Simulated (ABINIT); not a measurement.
# CsHgF3 (Pm-3m): G0W0 with ABINIT, start to end, part 2 of 3

How does a plane-wave GW calculation on CsHgF3 (Pm-3m) run from the first input to the gap?

ABINIT 10.8.3; LDA and many-body steps on it, plane waves. Known limits of the many-body steps: not at the basis limit; d shell near the gap, gap tends to lie low; no spin-orbit coupling; coarse k mesh.

So far. Step 2 (Ground state): The gap is indirect, with the least direct gap 2.14 eV higher.

### Step 3. Bands along the symmetry lines

Level of this step: DFT, LDA, plane waves, norm-conserving pseudopotentials (ABINIT).

Levels along a band path, at the cheap level, show where the edges lie and whether the meshes to come will hold them.

Contents of run.abi:

```
acell 3*1.0 Angstrom
rprim 
  4.570000000000 0.000000000000 0.000000000000
  0.000000000000 4.570000000000 0.000000000000
  0.000000000000 0.000000000000 4.570000000000
ntypat 3
znucl 55 80 9
natom 5
typat 1 2 3 3 3
xred 
  0.000000000000 0.000000000000 0.000000000000
  0.500000000000 0.500000000000 0.500000000000
  0.000000000000 0.500000000000 0.500000000000
  0.500000000000 0.000000000000 0.500000000000
  0.500000000000 0.500000000000 0.000000000000
pp_dirpath "pseudos"
pseudos "Cs.upf, Hg.upf, F.upf"
ecut 36
iscf -2
irdden 1
kptopt 0
nkpt 50
kpt 
  0.00000000 0.00000000 0.00000000
  0.00000000 0.06250000 0.00000000
  0.00000000 0.12500000 0.00000000
  0.00000000 0.18750000 0.00000000
  0.00000000 0.25000000 0.00000000
  0.00000000 0.31250000 0.00000000
  0.00000000 0.37500000 0.00000000
  0.00000000 0.43750000 0.00000000
  0.00000000 0.50000000 0.00000000
  0.06250000 0.50000000 0.00000000
  0.12500000 0.50000000 0.00000000
  0.18750000 0.50000000 0.00000000
  0.25000000 0.50000000 0.00000000
  0.31250000 0.50000000 0.00000000
  0.37500000 0.50000000 0.00000000
  0.43750000 0.50000000 0.00000000
  0.50000000 0.50000000 0.00000000
  0.43750000 0.43750000 0.00000000
  0.37500000 0.37500000 0.00000000
  0.31250000 0.31250000 0.00000000
  0.25000000 0.25000000 0.00000000
  0.18750000 0.18750000 0.00000000
  0.12500000 0.12500000 0.00000000
  0.06250000 0.06250000 0.00000000
  0.00000000 0.00000000 0.00000000
  0.06250000 0.06250000 0.06250000
  0.12500000 0.12500000 0.12500000
  0.18750000 0.18750000 0.18750000
  0.25000000 0.25000000 0.25000000
  0.31250000 0.31250000 0.31250000
  0.37500000 0.37500000 0.37500000
  0.43750000 0.43750000 0.43750000
  0.50000000 0.50000000 0.50000000
  0.43750000 0.50000000 0.43750000
  0.37500000 0.50000000 0.37500000
  0.31250000 0.50000000 0.31250000
  0.25000000 0.50000000 0.25000000
  0.18750000 0.50000000 0.18750000
  0.12500000 0.50000000 0.12500000
  0.06250000 0.50000000 0.06250000
  0.00000000 0.50000000 0.00000000
  0.50000000 0.50000000 0.50000000
  0.50000000 0.50000000 0.43750000
  0.50000000 0.50000000 0.37500000
  0.50000000 0.50000000 0.31250000
  0.50000000 0.50000000 0.25000000
  0.50000000 0.50000000 0.18750000
  0.50000000 0.50000000 0.12500000
  0.50000000 0.50000000 0.06250000
  0.50000000 0.50000000 0.00000000
istwfk *1
nband 32
nbdbuf 2
tolwfr 1e-08
nstep 40
prtwf 0
prtvol 0
indata_prefix "in"
outdata_prefix "out"
tmpdata_prefix "tmp"
```

On the command line:

```sh
> OMP_NUM_THREADS=1 mpirun -n 8 abinit run.abi > log
```

Numbers of over 12 decimals in the logs are rounded to 6 here.

Log:

```text
.Version 10.8.3 of ABINIT. v10.8.2 released Aug 2026.

 Symmetries : space group Pm -3 m (#221); Bravais cP (primitive cubic)
[... echo of the input left out ...]
== DATASET  1 ==================================================================
-   mpi_nproc: 8, omp_nthreads: 1 (-1 if OMP is not activated)

--- !DatasetInfo
iteration_state: {dtset: 1, }
dimensions: {natom: 5, nkpt: 50, mband: 32, nsppol: 1, nspinor: 1, nspden: 1, mpw: 6704, }
cutoff_energies: {ecut:  36.0, pawecutdg:  -1.0, }
electrons: {nelect:   5.00000000E+01, charge:   0.00000000E+00, occopt:   1.00000000E+00, tsmear:   1.00000000E-02, }

 Real(R)+Recip(G) space primitive vectors, cartesian coordinates (Bohr,Bohr^-1):
 R(1)=  8.6360484  0.0000000  0.0000000  G(1)=  0.1157937  0.0000000  0.0000000
 R(2)=  0.0000000  8.6360484  0.0000000  G(2)=  0.0000000  0.1157937  0.0000000
 R(3)=  0.0000000  0.0000000  8.6360484  G(3)=  0.0000000  0.0000000  0.1157937
 Unit cell volume ucvol=  6.4408799E+02 bohr^3
 Angles (23,13,12)=  9.00000000E+01  9.00000000E+01  9.00000000E+01 degrees

 getcut: wavevector=  0.0000  0.0000  0.0000  ngfft=  48  48  48
         ecut(hartree)=     36.000   => boxcut(ratio)=   2.05783

--- Pseudopotential description ------------------------------------------------
- Cs Generated using ONCVPSP code by D. R. Hamann
- 55.00000   9.00000  201201                  znucl, zion, pspdat
12 -1012 3 -1 2328                            pspcod,pspxc,lmax,lloc,mmax
     nproj     2     2     2     2
  pspatm : epsatm=   21.68725381
         --- l  ekb(1:nproj) -->
             0    6.247599    0.778427
             1    6.343167    0.797067
             2    3.778962    0.917083
[...]
pspatm: atomic psp has been read  and splines computed

- Hg Generated using ONCVPSP code by D. R. Hamann
- 80.00000  20.00000  180309                  znucl, zion, pspdat
12 -1012 3 -1 1232                            pspcod,pspxc,lmax,lloc,mmax
     nproj     2     2     2     1
  pspatm : epsatm=   30.57019117
         --- l  ekb(1:nproj) -->
[...]
3    0.991314
 pspatm: atomic psp has been read  and splines computed

- F Generated using ONCVPSP code by D. R. Hamann
-  9.00000   7.00000  201202                  znucl, zion, pspdat
12 -1012 2 -1 824                             pspcod,pspxc,lmax,lloc,mmax
     nproj     2     2     1     0
  pspatm : epsatm=    4.94580260
         --- l  ekb(1:nproj) -->
[...]
2   -2.364936
 pspatm: atomic psp has been read  and splines computed

--------------------------------------------------------------------------------

================================================================================
 prteigrs : about to open file out_EIG
 Non-SCF case, kpt    1 (  0.00000  0.00000  0.00000), residuals and eigenvalues=
[...]
Non-SCF case, kpt   49 (  0.50000  0.50000  0.06250), residuals and eigenvalues=
[...]
4.4076E-01  4.4116E-01
 Non-SCF case, kpt   50 (  0.50000  0.50000  0.00000), residuals and eigenvalues=
[...]
8.4372E-03  8.4372E-03  1.5462E-02  1.5900E-02  1.6509E-02  1.6509E-02
  9.1291E-02  2.4179E-01  3.7687E-01  3.8819E-01  3.8819E-01  4.1998E-01
  4.3343E-01  4.3343E-01

--- !ResultsGS
iteration_state: {dtset: 1, }
comment   : Summary of ground state results
lattice_vectors:
- [  8.6360484,   0.0000000,   0.0000000, ]
- [  0.0000000,   8.6360484,   0.0000000, ]
- [  0.0000000,   0.0000000,   8.6360484, ]
lattice_lengths: [   8.63605,    8.63605,    8.63605, ]
lattice_angles: [ 90.000,  90.000,  90.000, ] # degrees, (23, 13, 12)
lattice_volume:   6.4408799E+02
convergence: {deltae:  0.000E+00, res2:  0.000E+00, residm:  9.994E-09, diffor:  0.000E+00, }
etotal    :  -2.63997381E+02
entropy   :   0.00000000E+00
fermie    :   9.12950212E-02
cartesian_stress_tensor: null
pressure_GPa: null
xred      :
- [  0.0000E+00,   0.0000E+00,   0.0000E+00, Cs]
- [  5.0000E-01,   5.0000E-01,   5.0000E-01, Hg]
- [  0.0000E+00,   5.0000E-01,   5.0000E-01,  F]
- [  5.0000E-01,   0.0000E+00,   5.0000E-01,  F]
- [  5.0000E-01,   5.0000E-01,   0.0000E+00,  F]
cartesian_forces: null
force_length_stats: {min: null, max: null, mean: null, }

 Integrated electronic density in atomic spheres:
 ------------------------------------------------
 Atom  Sphere_radius  Integrated_density
[...]
================================================================================

 ----iterations are completed or convergence reached----

 Mean square residual over all n,k,spin=   65.416E-10; max=  99.945E-10
 reduced coordinates (array xred) for    5 atoms
[...]
0.500000000000      0.000000000000      0.500000000000
       0.500000000000      0.500000000000      0.000000000000

 cartesian coordinates (angstrom) at end:
    1      0.000000     0.000000     0.000000
    2      2.285000     2.285000     2.285000
    3      0.000000     2.285000     2.285000
    4      2.285000     0.000000     2.285000
    5      2.285000     2.285000     0.000000
 length scales=  1.889726125908  1.889726125908  1.889726125908 bohr
              =  1.000000000000  1.000000000000  1.000000000000 angstroms
 prteigrs : about to open file out_EIG
 Eigenvalues (hartree) for nkpt=  50  k points:
 kpt#   1, nband= 32, wtk=  1.00000, kpt=  0.0000  0.0000  0.0000 (reduced coord)
[...]
kpt#   2, nband= 32, wtk=  1.00000, kpt=  0.0000  0.0625  0.0000 (reduced coord)
[...]
kpt#   3, nband= 32, wtk=  1.00000, kpt=  0.0000  0.1250  0.0000 (reduced coord)
[...]
kpt#  49, nband= 32, wtk=  1.00000, kpt=  0.5000  0.5000  0.0625 (reduced coord)
[...]
kpt#  50, nband= 32, wtk=  1.00000, kpt=  0.5000  0.5000  0.0000 (reduced coord)
[...]
-0.04549   -0.02266    0.00844    0.00844    0.01546    0.01590    0.01651    0.01651
   0.09129    0.24179    0.37687    0.38819    0.38819    0.41998    0.43343    0.43343

== END DATASET(S) ==============================================================
================================================================================

 -outvars: echo values of variables after computation  --------
            nband          32
             nkpt          50
          spgroup         221
 [... the other variables as echoed above ...]

 Calculation completed.
```

The job ended after 96 s (8 MPI ranks of Arm Neoverse N1, shared host; peak memory 0.7 GiB).

Numbers from this step:

* gap: 0.4449 eV
* k of the valence top: 0.5, 0.5, 0.25
* k of the conduction bottom: 0, 0, 0
* least direct gap: 2.582 eV

The gap is 0.445 eV, as in the run before at this level.

The electronic bands at the labelled points (eV, zero at the top of the highest filled band):

```
    point  band 22  band 23  band 24  band 25  band 26  band 27  band 28  band 29
        Γ    -2.41    -2.14    -2.14    -2.14     0.44     6.45     6.45     7.64
        X    -2.45    -2.03    -1.89    -1.89     3.10     6.10     7.21     8.40
        M    -2.05    -2.04    -2.04     0.00     4.09     7.77     8.08     8.08
        Γ    -2.41    -2.14    -2.14    -2.14     0.44     6.45     6.45     7.64
        R    -1.68    -1.68     0.00     0.00     5.38     5.92     5.92     5.92
        X    -2.45    -2.03    -1.89    -1.89     3.10     6.10     7.21     8.40
jump to R    -1.68    -1.68     0.00     0.00     5.38     5.92     5.92     5.92
        M    -2.05    -2.04    -2.04     0.00     4.09     7.77     8.08     8.08
```

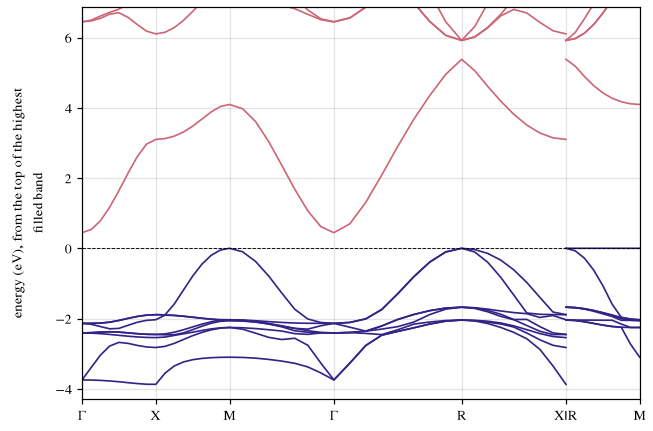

Electronic bands along the path; lines of filled and empty bands in two colours.

### Step 4. Empty states on the mesh, 2×2×2 mesh, 96 bands

The sums over transitions need many empty states on a uniform mesh; this step solves for them.

Contents of run.abi:

```
acell 3*1.0 Angstrom
rprim 
  4.570000000000 0.000000000000 0.000000000000
  0.000000000000 4.570000000000 0.000000000000
  0.000000000000 0.000000000000 4.570000000000
ntypat 3
znucl 55 80 9
natom 5
typat 1 2 3 3 3
xred 
  0.000000000000 0.000000000000 0.000000000000
  0.500000000000 0.500000000000 0.500000000000
  0.000000000000 0.500000000000 0.500000000000
  0.500000000000 0.000000000000 0.500000000000
  0.500000000000 0.500000000000 0.000000000000
pp_dirpath "pseudos"
pseudos "Cs.upf, Hg.upf, F.upf"
ecut 36
ngkpt 2 2 2
nshiftk 1
shiftk 0 0 0
kptopt 1
chksymbreak 0
iscf -2
irdden 1
istwfk *1
nband 96
nbdbuf 8
tolwfr 1e-09
nstep 60
prtvol 0
indata_prefix "in"
outdata_prefix "out"
tmpdata_prefix "tmp"
```

On the command line:

```sh
> OMP_NUM_THREADS=2 mpirun -n 4 abinit run.abi > log
```

Log:

```text
.Version 10.8.3 of ABINIT. v10.8.2 released Aug 2026.

 Symmetries : space group Pm -3 m (#221); Bravais cP (primitive cubic)
[... echo of the input left out ...]
== DATASET  1 ==================================================================
-   mpi_nproc: 4, omp_nthreads: 2 (-1 if OMP is not activated)

--- !DatasetInfo
iteration_state: {dtset: 1, }
dimensions: {natom: 5, nkpt: 4, mband: 96, nsppol: 1, nspinor: 1, nspden: 1, mpw: 6704, }
cutoff_energies: {ecut:  36.0, pawecutdg:  -1.0, }
electrons: {nelect:   5.00000000E+01, charge:   0.00000000E+00, occopt:   1.00000000E+00, tsmear:   1.00000000E-02, }

 Real(R)+Recip(G) space primitive vectors, cartesian coordinates (Bohr,Bohr^-1):
 R(1)=  8.6360484  0.0000000  0.0000000  G(1)=  0.1157937  0.0000000  0.0000000
 R(2)=  0.0000000  8.6360484  0.0000000  G(2)=  0.0000000  0.1157937  0.0000000
 R(3)=  0.0000000  0.0000000  8.6360484  G(3)=  0.0000000  0.0000000  0.1157937
 Unit cell volume ucvol=  6.4408799E+02 bohr^3
 Angles (23,13,12)=  9.00000000E+01  9.00000000E+01  9.00000000E+01 degrees

 getcut: wavevector=  0.0000  0.0000  0.0000  ngfft=  48  48  48
         ecut(hartree)=     36.000   => boxcut(ratio)=   2.05783

--- Pseudopotential description ------------------------------------------------
- Cs Generated using ONCVPSP code by D. R. Hamann
- 55.00000   9.00000  201201                  znucl, zion, pspdat
12 -1012 3 -1 2328                            pspcod,pspxc,lmax,lloc,mmax
     nproj     2     2     2     2
  pspatm : epsatm=   21.68725381
         --- l  ekb(1:nproj) -->
             0    6.247599    0.778427
             1    6.343167    0.797067
             2    3.778962    0.917083
[...]
pspatm: atomic psp has been read  and splines computed

- Hg Generated using ONCVPSP code by D. R. Hamann
- 80.00000  20.00000  180309                  znucl, zion, pspdat
12 -1012 3 -1 1232                            pspcod,pspxc,lmax,lloc,mmax
     nproj     2     2     2     1
  pspatm : epsatm=   30.57019117
         --- l  ekb(1:nproj) -->
[...]
3    0.991314
 pspatm: atomic psp has been read  and splines computed

- F Generated using ONCVPSP code by D. R. Hamann
-  9.00000   7.00000  201202                  znucl, zion, pspdat
12 -1012 2 -1 824                             pspcod,pspxc,lmax,lloc,mmax
     nproj     2     2     1     0
  pspatm : epsatm=    4.94580260
         --- l  ekb(1:nproj) -->
[...]
2   -2.364936
 pspatm: atomic psp has been read  and splines computed

--------------------------------------------------------------------------------

================================================================================
 prteigrs : about to open file out_EIG
 Non-SCF case, kpt    1 (  0.00000  0.00000  0.00000), residuals and eigenvalues=
  5.98E-10  3.53E-10  4.34E-10  5.64E-10  1.75E-10  3.02E-10  5.83E-10  4.98E-10
  1.38E-10  6.78E-10  9.34E-10  1.55E-10  2.66E-10  6.64E-10  1.15E-10  9.14E-10
  1.91E-10  2.24E-10  8.73E-10  6.92E-10  8.46E-10  9.91E-10  2.05E-10  2.56E-10
[...]
-4.0506E+00 -2.1481E+00 -2.1481E+00 -2.1481E+00 -6.8346E-01 -6.7148E-01
 -6.7148E-01 -6.0483E-01 -1.2760E-01 -1.2760E-01 -1.2760E-01 -6.9778E-02
 -6.9778E-02 -6.9778E-02 -5.1170E-02 -5.1170E-02 -4.6449E-02 -4.6449E-02
[...]
1.4411E+00  1.4658E+00  1.4658E+00  1.4658E+00  1.4983E+00  1.4983E+00
  1.4983E+00  1.5205E+00  1.5205E+00  1.5205E+00  1.5865E+00  1.5881E+00
 prteigrs : prtvol=0 or 1, do not print more k-points.

--- !ResultsGS
iteration_state: {dtset: 1, }
comment   : Summary of ground state results
lattice_vectors:
- [  8.6360484,   0.0000000,   0.0000000, ]
- [  0.0000000,   8.6360484,   0.0000000, ]
- [  0.0000000,   0.0000000,   8.6360484, ]
lattice_lengths: [   8.63605,    8.63605,    8.63605, ]
lattice_angles: [ 90.000,  90.000,  90.000, ] # degrees, (23, 13, 12)
lattice_volume:   6.4408799E+02
convergence: {deltae:  0.000E+00, res2:  0.000E+00, residm:  9.918E-10, diffor:  0.000E+00, }
etotal    :  -2.63997381E+02
entropy   :   0.00000000E+00
fermie    :   9.12950212E-02
cartesian_stress_tensor: null
pressure_GPa: null
xred      :
- [  0.0000E+00,   0.0000E+00,   0.0000E+00, Cs]
- [  5.0000E-01,   5.0000E-01,   5.0000E-01, Hg]
- [  0.0000E+00,   5.0000E-01,   5.0000E-01,  F]
- [  5.0000E-01,   0.0000E+00,   5.0000E-01,  F]
- [  5.0000E-01,   5.0000E-01,   0.0000E+00,  F]
cartesian_forces: null
force_length_stats: {min: null, max: null, mean: null, }

 Integrated electronic density in atomic spheres:
 ------------------------------------------------
 Atom  Sphere_radius  Integrated_density
[...]
================================================================================

 ----iterations are completed or convergence reached----

 Mean square residual over all n,k,spin=   50.557E-11; max=  99.180E-11
 reduced coordinates (array xred) for    5 atoms
[...]
0.500000000000      0.000000000000      0.500000000000
       0.500000000000      0.500000000000      0.000000000000

 cartesian coordinates (angstrom) at end:
    1      0.000000     0.000000     0.000000
    2      2.285000     2.285000     2.285000
    3      0.000000     2.285000     2.285000
    4      2.285000     0.000000     2.285000
    5      2.285000     2.285000     0.000000
 length scales=  1.889726125908  1.889726125908  1.889726125908 bohr
              =  1.000000000000  1.000000000000  1.000000000000 angstroms
 prteigrs : about to open file out_EIG
 Eigenvalues (hartree) for nkpt=   4  k points:
 kpt#   1, nband= 96, wtk=  0.12500, kpt=  0.0000  0.0000  0.0000 (reduced coord)
[...]
1.41002    1.41002    1.44114    1.44114    1.44114    1.46576    1.46576    1.46576
   1.49834    1.49834    1.49834    1.52051    1.52052    1.52052    1.58653    1.58812
 prteigrs : prtvol=0 or 1, do not print more k-points.

== END DATASET(S) ==============================================================
================================================================================

 -outvars: echo values of variables after computation  --------
            nband          96
             nkpt           4
          spgroup         221
 [... the other variables as echoed above ...]

 Calculation completed.
```

The job ended after 41 s (4 MPI ranks; peak memory 0.34 GiB; 3.7 min of CPU time).

Numbers from this step:

| Item | Value |
| --- | --- |
| gap | 0.4452 eV |
| k of the valence top | 0.5, 0.5, 0 |
| k of the conduction bottom | 0, 0, 0 |
| least direct gap | 2.582 eV |
| k points computed | 4 |
| lowest point of the top converged band, above the valence top | 37.40 eV |

On this mesh the gap is 0.445 eV.

### Step 5. Screening, 2×2×2 mesh, 88 bands, screening to 106.1 eV

The RPA dielectric matrix is built and inverted for each q.

This step: RPA screening on LDA, plane waves, norm-conserving pseudopotentials.

run.abi, as its differences from that of step 4:

```diff
@@ -23,10 +23,11 @@
 chksymbreak 0
-iscf -2
-irdden 1
 istwfk *1
-nband 96
-nbdbuf 8
-tolwfr 1e-09
-nstep 60
-prtvol 0
+occopt 1
+irdwfk 1
+optdriver 3
+nband 88
+ecuteps 3.9
+inclvkb 2
+awtr 1
+symchi 1
 indata_prefix "in"
```

On the command line:

```sh
> OMP_NUM_THREADS=1 mpirun -n 8 abinit run.abi > log
```

Log:

```text
.Version 10.8.3 of ABINIT. v10.8.2 released Aug 2026.

 Symmetries : space group Pm -3 m (#221); Bravais cP (primitive cubic)
[... echo of the input left out ...]
== DATASET  1 ==================================================================
-   mpi_nproc: 8, omp_nthreads: 1 (-1 if OMP is not activated)

--- !DatasetInfo
iteration_state: {dtset: 1, }
dimensions: {natom: 5, nkpt: 4, mband: 88, nsppol: 1, nspinor: 1, nspden: 1, mpw: 6704, }
cutoff_energies: {ecut:  36.0, pawecutdg:  -1.0, }
electrons: {nelect:   5.00000000E+01, charge:   0.00000000E+00, occopt:   1.00000000E+00, tsmear:   1.00000000E-02, }

 SCREENING: Calculation of the susceptibility and dielectric matrices

 Based on a program developped by R.W. Godby, V. Olevano, G. Onida, and L. Reining.
 Incorporated in ABINIT by V. Olevano, G.-M. Rignanese, and M. Torrent.
.Using double precision arithmetic ; gwpc =  8

[... cell and pseudopotentials left out ...]
--------------------------------------------------------------------------------

 ==== K-mesh for the wavefunctions ====
 Number of points in the irreducible wedge :     4
[... list of points left out ...]
 Together with 48 symmetry operations and time-reversal symmetry
 yields     8 points in the full Brillouin Zone.

 ==== Q-mesh for the screening function ====
 Number of points in the irreducible wedge :     4
[... list of points left out ...]
 Together with 48 symmetry operations and time-reversal symmetry
 yields     8 points in the full Brillouin Zone.

 setmesh: FFT mesh size selected  =    32x   32x   32
          total number of points  =        32768

 vcoul_init : cutoff-mode = AUXILIARY_FUNCTION
 q-points for optical limit:   1
     1)      0.000010    0.000020    0.000030

- screening: taking advantage of time-reversal symmetry
- Maximum band index for partially occupied states nbvw = 25
- Remaining bands to be divided among processors   nbcw = 63
- Number of bands treated by each node ~7

 Number of electrons calculated from density =   50.0000; Expected =   50.0000
 average of density, n =  0.077629
 r_s =    1.4542
 omega_plasma =   26.8762 [eV]

 calculating chi0 at frequencies [eV] :
  1    0.000000E+00    0.000000E+00
  2    0.000000E+00    2.687621E+01

--------------------------------------------------------------------------------
  q-point number  1        q = ( 0.000000, 0.000000, 0.000000) [r.l.u.]
--------------------------------------------------------------------------------
[... chi0 elements left out ...]
 For q-point:  0.000010 0.000020 0.000030
  dielectric constant =   3.3567
  dielectric constant without local fields =   3.6032

  Average fulfillment of the sum rule on Im[epsilon] for q-point    1 :     38.82  [%]
[... wings left out ...]
  q-point number  2        q = ( 0.500000, 0.000000, 0.000000) [r.l.u.]
--------------------------------------------------------------------------------
[... chi0 elements left out ...]
  Average fulfillment of the sum rule on Im[epsilon] for q-point    2 :     48.31  [%]

 [... 2 further q-points ...]
```

The job ended after 21 s (8 MPI ranks; peak memory 1.7 GiB; 2.8 min of CPU time).

Numbers from this step:

* ε∞ with local fields, on this mesh, along the program's q direction: 3.357
* the same without local fields: 3.603
* plasma frequency: 26.88 eV
* plane waves in the screening matrix: 251

Local fields lower ε∞ by 7 %. On a Γ-centred mesh this coarse the value itself is usually too large, while a short band sum pulls it down.

(Part 2 of 3 ends here.)

[Paths, hosts, dates, memory and timing lines, banners, echoed tables and standing remarks are left out of the program output.]

[Logs are printed without paths, hosts, clocks, repeated set-up lines and the standing remarks that a program may print on its own settings, such as how far it seeks lower states.]

[Runs of the session that timed out or met a known fault of the program may be left out.]

[Hosts, paths, dates, database ids (printed as entryN), source tags and the programs' standing remarks are cut or masked in the printed files.]

[G0W0 gaps are taken among the corrected bands and points alone; a level outside them can change the order at an edge.]

[Where the unnamed code stands beside ABINIT at settings called matched, ABINIT's density can come from a denser mesh and the files from another edition; pairs whose starting gaps differed by over 0.03 eV were left out, so agreement reads better than it is.]
